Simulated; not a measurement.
# Neighbours in ZrC, shell by shell

ZrC (space group Fm3̄m, No. 225), a = 4.673 Å. Cell and atoms were relaxed with PBE with D3(BJ) dispersion.

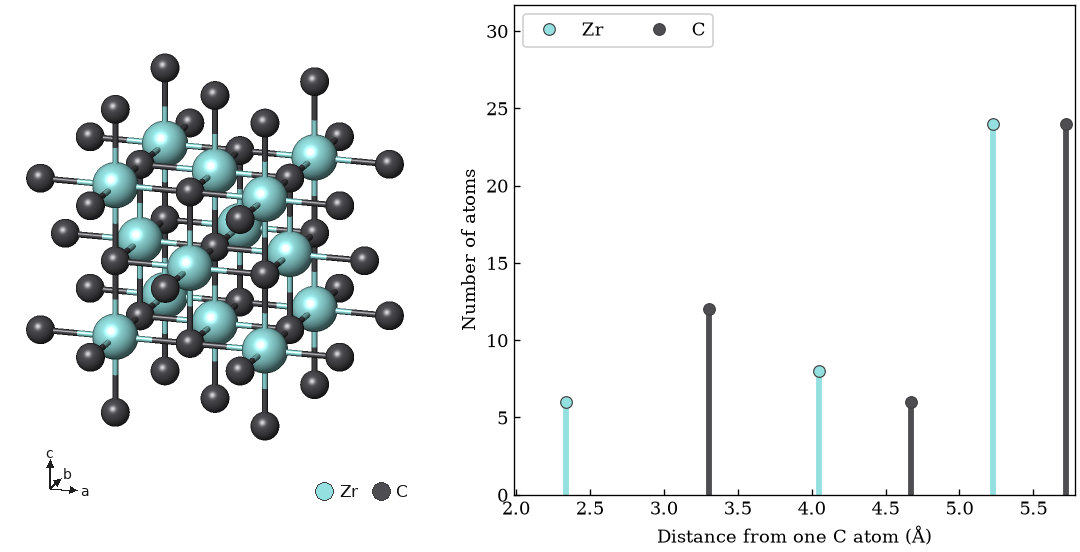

Counting outward from one C, the atoms come in shells: 6 Zr at 2.34 Å, 12 C at 3.30 Å, 8 Zr at 4.05 Å and 6 C at 4.67 Å. A pair distribution function has its peaks at these distances, each broadened by the atoms' motion. The nearest other C atoms lie 3.30 Å away, 1.41 times as far as the first shell.

| distance (Å) | element | atoms |
| --- | --- | --- |
| 2.337 | Zr | 6 |
| 3.304 | C | 12 |
| 4.047 | Zr | 8 |
| 4.673 | C | 6 |
| 5.225 | Zr | 24 |
| 5.723 | C | 24 |

Cost of the run (cell relaxation, PBE+D3(BJ), ZrC, 2 atoms, k-mesh 14×14×14, cutoff 420 eV): 4.8 s of wall time on 4 threads of Arm Neoverse N1, shared host.
